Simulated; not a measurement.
**Run report: NiO2, single-point calculation (part 1 of 2)**

System: NiO2 (Fd-3m, 12 atoms in the cell).
Method: DFT PBEsol, scalar-relativistic, plane waves, PAW, spin-polarised.

The structure derives from a Materials Project entry. Figures and captions count atoms from 1; the log counts them from 0 in places.

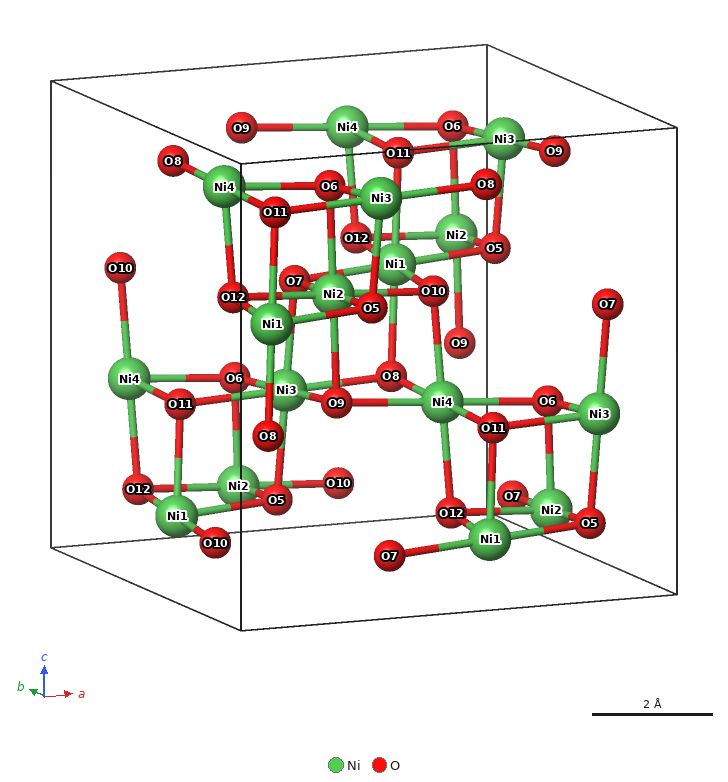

Figure 1. The structure (ball-and-stick view of the cell 4 times as large as that of the calculation, set on its symmetry axes, seen slightly off an axis; atoms are numbered from 1 in the order of the input). An atom can appear more than once, as a periodic image.

The input
```yaml
crystal:
  lattice:
    - [0.0, 3.970943, 3.970943]
    - [3.970943, 0.0, 3.970943]
    - [3.970943, 3.970943, 0.0]
  atoms:
    - { symbol: Ni, position: [0.625, 0.625, 0.625], spin: 2.0 }
    - { symbol: Ni, position: [0.625, 0.625, 0.125], spin: 2.0 }
    - { symbol: Ni, position: [0.625, 0.125, 0.625], spin: 2.0 }
    - { symbol: Ni, position: [0.125, 0.625, 0.625], spin: 2.0 }
    - { symbol: O, position: [0.417641, 0.86078633, 0.86078633] }
    - { symbol: O, position: [0.86078633, 0.86078633, 0.86078633] }
    - { symbol: O, position: [0.832359, 0.38921367, 0.38921367] }
    - { symbol: O, position: [0.38921367, 0.38921367, 0.832359] }
    - { symbol: O, position: [0.38921367, 0.38921367, 0.38921367] }
    - { symbol: O, position: [0.38921367, 0.832359, 0.38921367] }
    - { symbol: O, position: [0.86078633, 0.86078633, 0.417641] }
    - { symbol: O, position: [0.86078633, 0.417641, 0.86078633] }
basis:
  ecutwfc: 420
kpoints:
  mp_grid: { grid: [4, 4, 4] }
hamiltonian:
  xc: pbesol
scf:
  occupations: { method: gaussian, width: 0.1 }
  lower_state_search: "off"
output:
  forces: true
  stress: true
  eigenvalues: true
  populations: true
magnetization:
  spin_polarized: true
```

Command:
```bash
dft run input.yaml --threads 2 --pin off --max-ram 5120MiB --backend cpu --events-out ev --progress --plain --runs-dir out
```

Output
```
Engine: dft, aarch64-unknown-linux-gnu
Pseudopotentials: kind: paw
Pseudopotential: Ni, paw, valence charge 18, recommended cutoff 420 eV (normal), Ni.paw
Pseudopotential: O, paw, valence charge 6, recommended cutoff 420 eV (normal), O.paw
Functional definition: PBEsol
  exchange = pbesol_x
  correlation = pbesol_c
Crystal: 12 atoms, lattice volume = 125.231 Å³
Basis set: ecut = 420 eV, 2445 PW (Γ), exchange–correlation on 80×80×80 points (8 copies of the dense FFT grid, shifted against one another)
Bands: 77, of which v1, the nominal top of the filled ones, is band 60 counted from 1 (59 counted from 0)
Symmetry: 48 space group operations
Space group: Fd-3m (ITA 227), of the structure as read, at distance tolerance 5.0e-5 Å
Magnetic group: BNS 227.128 (UNI 1630), of the structure as read, at distance tolerance 5.0e-5 Å
k-points: 8 of 64
Non-local potential: Ni, projectors of the file, l = 0: 3, l = 1: 2, l = 2: 3, l = 3: 1
Non-local potential: O, projectors of the file, l = 0: 2, l = 1: 2, l = 2: 1
PAW form: soft (Blöchl's): semilocal exchange-correlation on the pseudo side does not see the compensation charge
PAW frozen core: Ni, regenerated for the run's functional, and the local potential with it (the file was generated under x = pbe(κ = 0.804, μ = 0.2195149727645171), c = pbe(β = 0.06672455060314922))
PAW frozen core: O, regenerated for the run's functional, and the local potential with it (the file was generated under x = pbe(κ = 0.804, μ = 0.2195149727645171), c = pbe(β = 0.06672455060314922))
PAW one-centre angular grid: Ni, 590 points (default); XC on 64 Gauss nodes
PAW one-centre angular grid: O, 110 points (default); XC on 64 Gauss nodes
Initial density: superposition of atomic densities (chi_scale 0.1, normalization cell, long waves kept (reshape's long-wave potential 0.18 eV rms))
Starting moments: Σ|m| = 8 μB on 4 of 12 sites
Initial wavefunctions: pseudopotential atomic-orbital guess
Functional: x = pbesol(κ = 0.804, μ = 0.12345679012345678), c = pbesol(β = 0.046)
SCF iter   1: F=—  HF=-27709.976281 eV  |F-HF|=—  |Δ(HF+E_count)|=         —  Δρ=3.17e-1 (↑8.21e-2 ↓3.17e-1)  dr2=1.39e2  dr2_m=2.46e1  M=0.288 μB ∫|m|=1.501 μB  β_m=0.30  ethr=3.10e-3  ⟨swp⟩=6.1  Hψ=4448  notcnv=0  defer=14
preconditioner: auto → Kerker (q_TF=auto, 2.709 Å⁻¹)  [metal: Δε(μ)=0.024 eV  Ē_g=13.993 eV  σ=0.100 eV  W_gap=0.13  n_scr=50 (ndim 8)  ℏωp=31.1 eV  f_vac=0.127  D(μ)=6.92/eV (n_scr^D=58)]
spin=Collinear: Kerker preconditioning applied to the charge; magnetization (m = ρ↑ − ρ↓) channel mixes plain (no charge-response kernel on spin).
SCF iter   2: F=—  HF=-27695.610865 eV  |F-HF|=—  |Δ(HF+E_count)|=    1.44e1  Δρ=2.07e-1 (↑2.07e-1 ↓9.74e-2)  dr2=1.46e1  dr2_m=2.12e1  M=0.075 μB ∫|m|=2.664 μB  β_m=0.30  ethr=3.10e-3  ⟨swp⟩=3.6  Hψ=2945  notcnv=0  defer=144
Mixer restart at iter 2: flushing history
spin-set hold released at iteration 2 (the charge has settled, or the pull on large starting moments outlasts its swing): the magnetisation degrees of freedom join the quasi-Newton model from the next iteration; the mixer history was flushed
SCF iter   3: F=—  HF=-27694.855865 eV  |F-HF|=—  |Δ(HF+E_count)|=   7.55e-1  Δρ=1.31e-1 (↑7.48e-2 ↓1.31e-1)  dr2=9.10e0  dr2_m=1.12e1  M=0.000 μB ∫|m|=2.359 μB  β_m=0.40  ethr=3.10e-3  ⟨swp⟩=3.0  Hψ=2626  notcnv=0  defer=144
SCF iter   4: F=—  HF=-27695.089467 eV  |F-HF|=—  |Δ(HF+E_count)|=   2.34e-1  Δρ=1.03e-1 (↑1.03e-1 ↓4.73e-2)  dr2=4.13e0  dr2_m=5.27e0  M=0.000 μB ∫|m|=1.806 μB  β_m=0.58  ethr=3.10e-3  ⟨swp⟩=2.6  Hψ=1828  notcnv=0  defer=144
SCF iter   5: F=—  HF=-27695.208152 eV  |F-HF|=—  |Δ(HF+E_count)|=   1.19e-1  Δρ=1.88e-2 (↑1.88e-2 ↓6.91e-3)  dr2=5.49e-1  dr2_m=7.84e-2  M=0.000 μB ∫|m|=0.658 μB  β_m=0.79  ethr=3.10e-3  ⟨swp⟩=2.9  Hψ=1983  notcnv=0  defer=144
SCF iter   6: F=—  HF=-27695.208824 eV  |F-HF|=—  |Δ(HF+E_count)|=   6.72e-4  Δρ=8.71e-3 (↑5.38e-3 ↓8.71e-3)  dr2=2.50e-1  dr2_m=5.43e-3  M=0.000 μB ∫|m|=0.179 μB  β_m=0.84  ethr=4.58e-4  ⟨swp⟩=2.4  Hψ=2036  notcnv=0  defer=144
SCF iter   7: F=—  HF=-27695.207938 eV  |F-HF|=—  |Δ(HF+E_count)|=   8.86e-4  Δρ=5.80e-3 (↑5.56e-3 ↓5.80e-3)  dr2=1.50e-1  dr2_m=1.79e-4  M=0.000 μB ∫|m|=0.032 μB  β_m=0.92  ethr=2.08e-4  ⟨swp⟩=1.9  Hψ=1265  notcnv=0  defer=144
SCF iter   8: F=—  HF=-27695.199540 eV  |F-HF|=—  |Δ(HF+E_count)|=   8.40e-3  Δρ=8.02e-4 (↑8.02e-4 ↓6.60e-4)  dr2=4.63e-3  dr2_m=2.70e-4  M=0.000 μB ∫|m|=0.024 μB  β_m=0.96  ethr=1.25e-4  ⟨swp⟩=1.6  Hψ=1154  notcnv=0  defer=144
SCF iter   9: F=—  HF=-27695.200736 eV  |F-HF|=—  |Δ(HF+E_count)|=   1.20e-3  Δρ=1.06e-3 (↑3.30e-4 ↓1.06e-3)  dr2=1.60e-3  dr2_m=1.84e-4  M=0.000 μB ∫|m|=0.029 μB  β_m=0.98  ethr=3.85e-6  ⟨swp⟩=2.0  Hψ=1769  notcnv=0  defer=144
SCF iter  10: F=—  HF=-27695.201009 eV  |F-HF|=—  |Δ(HF+E_count)|=   2.74e-4  Δρ=3.48e-4 (↑3.48e-4 ↓2.45e-4)  dr2=3.72e-4  dr2_m=5.09e-6  M=0.000 μB ∫|m|=0.004 μB  β_m=0.99  ethr=1.33e-6  ⟨swp⟩=2.0  Hψ=1657  notcnv=0  defer=144
SCF iter  11: F=—  HF=-27695.200996 eV  |F-HF|=—  |Δ(HF+E_count)|=   1.32e-5  Δρ=1.31e-4 (↑1.31e-4 ↓1.21e-4)  dr2=6.04e-5  dr2_m=2.42e-7  M=0.000 μB ∫|m|=0.001 μB  β_m=0.95  ethr=3.10e-7  ⟨swp⟩=1.0  Hψ=1088  notcnv=0  defer=144
SCF iter  12: F=—  HF=-27695.201011 eV  |F-HF|=—  |Δ(HF+E_count)|=   1.50e-5  Δρ=1.47e-5 (↑1.47e-5 ↓1.28e-5)  dr2=7.63e-7  dr2_m=2.83e-8  M=0.000 μB ∫|m|=0.000 μB  β_m=0.97  ethr=5.03e-8  ⟨swp⟩=1.8  Hψ=1138  notcnv=0  defer=144
SCF iter  13: F=—  HF=-27695.201013 eV  |F-HF|=—  |Δ(HF+E_count)|=   1.52e-6  Δρ=7.17e-6 (↑6.71e-6 ↓7.17e-6)  dr2=2.28e-7  dr2_m=3.10e-10  M=0.000 μB ∫|m|=0.000 μB  β_m=0.99  ethr=6.36e-10  ⟨swp⟩=2.2  Hψ=1783  notcnv=0  defer=144
iter 14 did not close the SCF: its close was put off for a magnetic moment that had not settled (scf_convergence_deferred on its scf_iter line)
SCF iter  14: F=-27695.201013 eV  HF=-27695.201013 eV  |F-HF|=1.11e-8  |Δ(HF+E_count)|=   2.17e-7  Δρ=2.28e-6 (↑2.28e-6 ↓1.63e-6)  dr2=1.17e-8  dr2_m=1.13e-9  M=0.000 μB ∫|m|=0.000 μB  β_m=0.99  ethr=8.33e-11  ⟨swp⟩=12.5  Hψ=5586  notcnv=0
iter 15 did not close the SCF: its close was put off for a magnetic moment that had not settled (scf_convergence_deferred on its scf_iter line)
SCF iter  15: F=-27695.201013 eV  HF=-27695.201013 eV  |F-HF|=7.28e-11  |Δ(HF+E_count)|=   1.65e-8  Δρ=6.03e-7 (↑3.01e-7 ↓6.03e-7)  dr2=4.45e-10  dr2_m=1.28e-10  M=0.000 μB ∫|m|=0.000 μB  β_m=1.00  ethr=9.72e-12  ⟨swp⟩=2.0  Hψ=3383  notcnv=0
SCF iter  16: F=-27695.201013 eV  HF=-27695.201013 eV  |F-HF|=3.64e-12  |Δ(HF+E_count)|=  4.15e-10  Δρ=1.09e-7 (↑6.94e-8 ↓1.09e-7)  dr2=3.06e-11  dr2_m=2.20e-12  M=0.000 μB ∫|m|=0.000 μB  ethr=1.00e-12  ⟨swp⟩=1.0  Hψ=2940  notcnv=0
WARN: the starting moments were not kept: the SCF closed with an absolute magnetisation of 3.4e-6 μB, where they sum to 8 μB in size (4 sites). That is at most 0.1 of that sum. Measured as dr2_m measures the in/out step, that magnetisation stands 1.5e-12 eV from none, at or under the dr2_threshold of 1.0e-7 eV: it is no larger than a step whose dr2_m would equal this threshold. The system may hold no moment; this SCF shows only that its start led to no more than that. To try another start: raise the starting moments (crystal.atoms[].spin, magnetization.per_species, magnetization.initial_magnetization, or on a non-collinear deck that types none of these the spinor_matrix: blocks that start its atoms; where the total moment is fixed, keep their sum and leave initial_magnetization as it is; typed ones take the place of any that the run laid by itself, positive ones on a crystal's lanthanoids without a Hubbard term where scf.initial_density.shell_occupations: [] is typed) or, if the notice of its spin-set hold's release reads "site moments contracting" or "site moments show no strong build", lengthen the hold (scf.mixing.spin_hold: { on: { confirm: 4 } }). Each may lead to a state that holds a moment. A second SCF, from the converged charge density, with the starting moments and any scf.initial_density.shell_occupations laid on it anew, would have followed, and was not run: the deck does not ask for one (magnetization.retry_lost_moments is false, the default). To let it run, set magnetization.retry_lost_moments: true and run the deck again, where that key's refused combinations let it; where memory then withholds it, that run's warning says so.
SCF 1 converged in 16 iterations: F = -27695.201013 eV  dr2 = 3.06e-11
  greatest PAW one-centre occupation: 1.000 electrons in one spin orbital (limit 2), on the Ni atom at site 2 (counted from 0), in its partial waves of l = 0
```

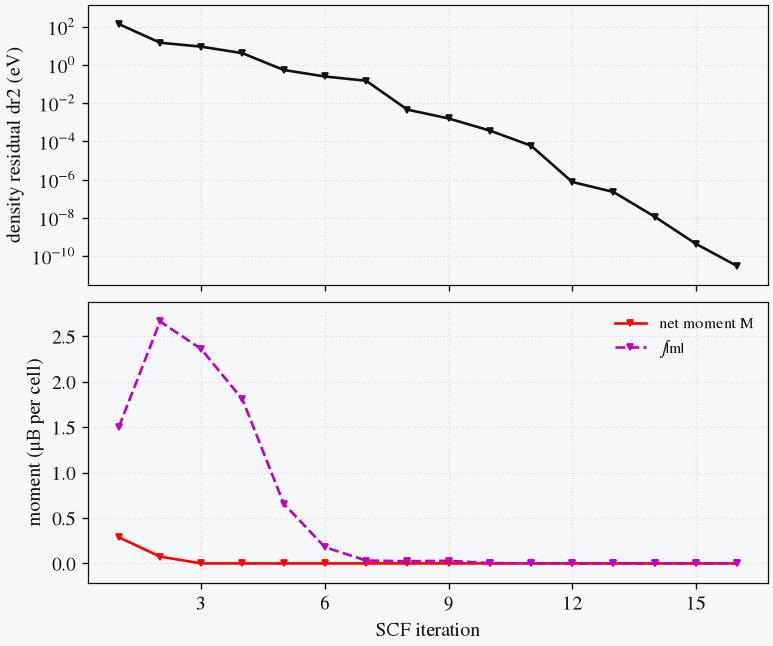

Figure 2. Convergence of the self-consistent field: density residual dr2 and magnetic moment against the SCF iteration. The residual falls at every step. The net moment goes from 0.3 to 0.0 μB per cell, and ∫|m| falls to zero.

```
SCF converged after 16 iterations
Magnetization: 0.0000 μB (60.0000 up, 60.0000 down)
Absolute magnetization: 0.0000 μB (∫|ρ↑−ρ↓|, with the PAW one-centre terms)
Spin contamination: 0.0000 ħ² per cell (⟨S²⟩ above its minimum at these occupations)
Per-site moments (μB) at R_I (Å): [(2.2132928920219065e-7, 0.7752445323186862), (2.2132928869411313e-7, 0.7752445323186863), (2.2132928887316494e-7, 0.7752445323186864), (2.2132928889037374e-7, 0.7752445323186864), (-2.026119759983495e-7, 0.7752445323186865), (-2.0261197642251497e-7, 0.7752445323186868), (-2.026119762952198e-7, 0.7752445323186862), (-2.026119764116867e-7, 0.7752445323186862), (-2.026119760023715e-7, 0.7752445323186863), (-2.026119759883387e-7, 0.7752445323186862), (-2.026119759341411e-7, 0.7752445323186865), (-2.026119761132944e-7, 0.7752445323186865)]
Free energy (F): -27695.201013 eV
Harris-Foulkes:  -27695.201013 eV  (|F-HF|=3.64e-12)
Internal energy: -27695.201013 eV  (E = F + TS)
E sigma→0 (E₀):  -27695.201013 eV
Fermi energy:    7.500164 eV
--- Per-component energies (eV) ---
  E_band       = -2013.703890
  E_kinetic    = 2488.222784
  E_local      = -24044.252122  (includes V_loc(G=0)·N_el)
  E_nonlocal   = 2894.471663
  E_hartree    = 10059.292052
  E_xc         = -913.623553
  E_vxc        = -1175.689521  (∫ρ·V_xc dr)
  E_paw        = -7551.224433  (= ΣΔE_a)
  E_vpaw       = -2295.060002  (= ΣTr[D̂ρ^β])
  E_aug_tail   = 0.018690  (compensation charges beyond the density's cutoff)
  E_ewald      = -10629.177553
  E_core_change = 1.071459  (= ΣΔE_core)
  E_smearing   = -0.000000  (= −TS)
  E_closure    = 0.000000  (closes the sum)
  Σ components = -27695.201013   (vs F -27695.201013, Δ=0.00e0)
```

Run time: the PBEsol single point behind this (12 atoms in its input) took 8.4 s (wall time) on 2 threads of Arm Neoverse V2, with a peak memory of 0.49 GiB. The host was shared, and the program was a development build.
